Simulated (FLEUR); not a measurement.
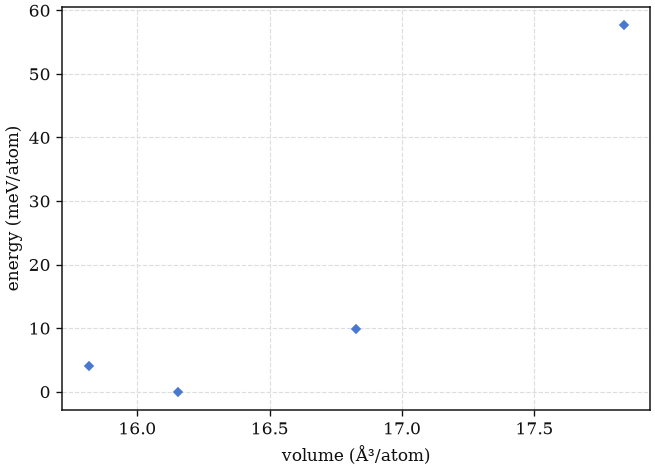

The figure shows the energy against volume for MnAu, space group P4/mmm (No. 123).

Structure:
```xyz
2
Lattice="3.1887 0.0000 0.0000 0.0000 3.1887 0.0000 0.0000 0.0000 3.3099" Properties=species:S:1:pos:R:3 pbc="T T T"
Au    0.0000    0.0000    0.0000
Mn    1.5944    1.5944    1.6549
```

How it was computed, with FLEUR MaX-R8.1 (later development tree): all-electron LAPW DFT, collinear spins; energies at scaled volumes of the given cell, shape and fractions fixed, counted from the fit's minimum, third-order Birch-Murnaghan fit. Level: SCAN, collinear spin, no spin-orbit coupling.

- k mesh: 8×8×8
- occupations: Fermi–Dirac
- smearing width: 0.05 eV
- potentials: all electron
- program settings: basis FLAPW, kmax 4.14 1/bohr

The point at volume 17.50 Å³/atom is left out of the plot. What does the calculation give there?

| volume (Å³/atom) | energy (meV/atom) |
| --- | --- |
| 17.50 | 38.06 |

Limits of the calculation: spin-orbit coupling left out, heavy elements; shape and atomic fractions are frozen while scaling, which makes layered, chain and framework solids too stiff.
